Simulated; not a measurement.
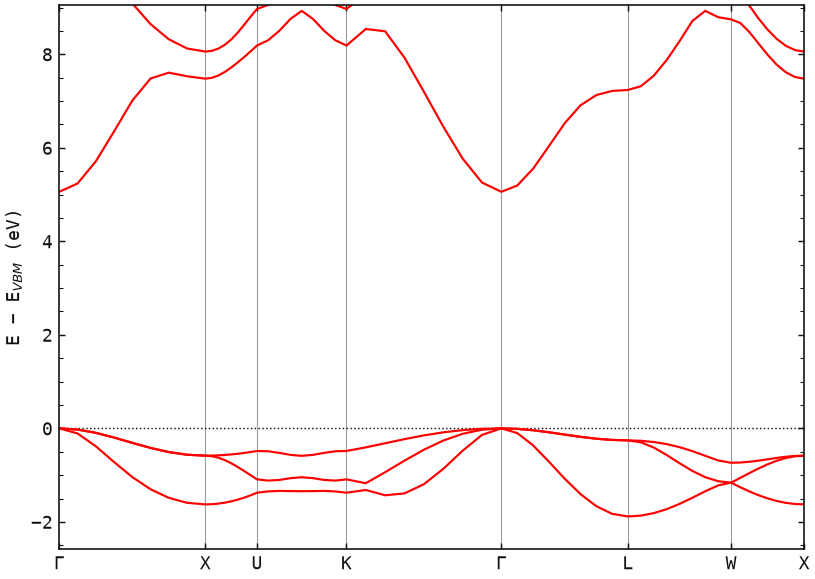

Band structure. Energies are counted from the top of the valence band. The path runs straight from each named point to the next.

**What lattice type does the k path imply?**

A face-centred cubic lattice: the path Γ–X–U–K–Γ–L–W–X runs through the special points of its Brillouin zone.

The material is NaCl, space group Fm-3m, 2 atoms in the cell.

Level of theory: DFT, PBE, all-electron PAW with datasets made for the crystal, scalar-relativistic, no spin polarisation, 7×7×7 k mesh, 180 eV cutoff.

**Is there a gap? Give its size, its kind and where the band edges lie.**

An insulator. The gap along this path is 5.06 eV and direct: both edges lie at Γ.

**What are the direct gaps at U, K and L?**

The direct gaps are 8.67 eV at U, 8.67 eV at K and 7.49 eV at L.

**How much do the top valence band and the lowest conduction band disperse along the path?**

The top valence band spans 0.7 eV and the lowest conduction band 3.9 eV.

**How many bands meet at the valence-band top?**

Three bands meet at the valence-band top at Γ: it is triply degenerate (spin aside).

Run time: the run behind this (2 atoms in its input) took 6.5 s of wall time on one thread (processor not recorded). Command: `dft run input.yaml --threads 1 --pin off --max-ram 2048MiB --backend cpu --events-out ev --progress --plain --runs-dir out`. The program was a development build.
